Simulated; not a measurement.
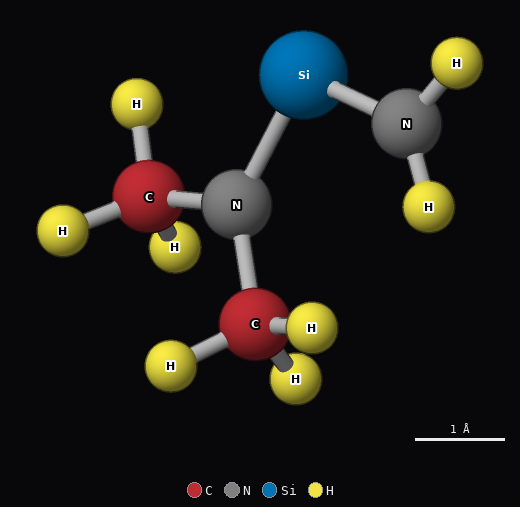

**Figure 1.** The input geometry (ball-and-stick view, seen at a tilt).

**C₂H₈N₂Si: single-point calculation**

The run: single-point calculation of C₂H₈N₂Si, SMILES CN(C)[Si]N. Method and program: RKS PBE0-D4/def2-TZVPP.

The geometry comes from this level: PBE0-D4/def2-TZVP.

The input:
```yaml
crystal:
  periodic: [false, false, false]
  atoms:
    - {symbol: C, position_ang: [-1.005963, 0.656931, 0.063104]}
    - {symbol: N, position_ang: [0.041112, -0.311107, 0.263164]}
    - {symbol: C, position_ang: [-0.176425, -1.122509, 1.439527]}
    - {symbol: Si, position_ang: [1.471911, -0.606364, -0.654103]}
    - {symbol: N, position_ang: [1.407577, 0.614803, -1.860789]}
    - {symbol: H, position_ang: [-1.009638, 1.420775, 0.852229]}
    - {symbol: H, position_ang: [-0.905999, 1.162998, -0.897103]}
    - {symbol: H, position_ang: [-1.990306, 0.171221, 0.072650]}
    - {symbol: H, position_ang: [0.634991, -1.846713, 1.548738]}
    - {symbol: H, position_ang: [-0.209619, -0.510531, 2.350500]}
    - {symbol: H, position_ang: [-1.122643, -1.675319, 1.374038]}
    - {symbol: H, position_ang: [0.751215, 1.370727, -1.979527]}
    - {symbol: H, position_ang: [2.134190, 0.640289, -2.557528]}
basis:
  gaussian: {orbitals: def2-TZVPP}
hamiltonian: {xc: pbe0, dispersion: d4}
output: {orbitals: {seedname: orbitals}}
```

Machine: 4 threads of Arm Neoverse V1, 23 GiB of memory available, shared host.

Command:
```bash
dft run in.yaml --threads 4 --pin off --events-out ev --progress --plain --max-ram 10444MiB
```

What the program printed:
```
Functional definition: PBE0
  name "PBE0"
  cite "Adamo & Barone, J. Chem. Phys. 110, 6158 (1999) doi:10.1063/1.478522"
  cite "Perdew, Burke & Ernzerhof, Phys. Rev. Lett. 77, 3865 (1996) doi:10.1103/PhysRevLett.77.3865"
  parent pbe
  parameter a = 0.25
  parameter kappa = 0.804
  parameter beta = 0.06672455060314922
  exchange = (1 - a)*pbe_x(kappa = kappa, mu = beta*pi^2/3) + a*exact_x
  correlation = pbe_c(beta = beta)
1433 factors; their error is unknown
mean field evaluation 1: about -13041.2801 eV, gradient 8.3e1 eV
mean field evaluation 2: about -13019.3281 eV, gradient 1.2e2 eV
mean field evaluation 4: about -13055.3389 eV, gradient 9.1e0 eV
mean field evaluation 8: about -13055.4970 eV, gradient 1.7e-1 eV
mean field evaluation 16: about -13055.5113 eV, gradient 2.6e-4 eV
mean field -13055.51128271 eV, -479.7811902964 hartree, gradient 4.2e-5 eV, S^2 0.000000; 0 other end points of the search recorded, 0 dependent functions left out
reference -13055.51131639 eV, -479.7811915339 hartree; 24, 24 occupied and 254, 254 virtual orbitals, 1433 factors
Total energy: -13055.75642421 eV, -479.7901990803 hartree
```

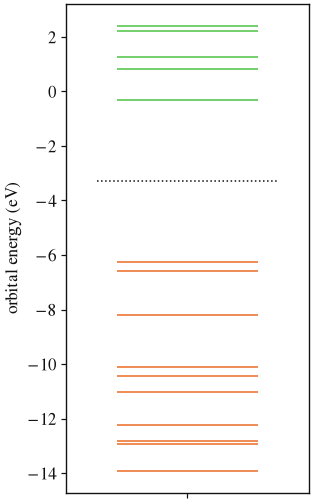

**Figure 2.** Orbital energies near the frontier; the dotted line parts filled from empty levels, and levels within 0.02 eV of each other stand side by side. Highest filled −6.25 eV, lowest empty −0.32 eV, 5.93 eV apart.

Results in brief:

- outcome: converged
- total energy: −13055.7564 eV
- mean-field energy: −13055.5113 eV
- dispersion energy: −0.2451 eV
- SCF solution under orbital rotations: stable
- HOMO: −6.25 eV
- LUMO: −0.32 eV
- wall time: 4 s (CPU time 15 s)
- peak memory: 0.69 GiB
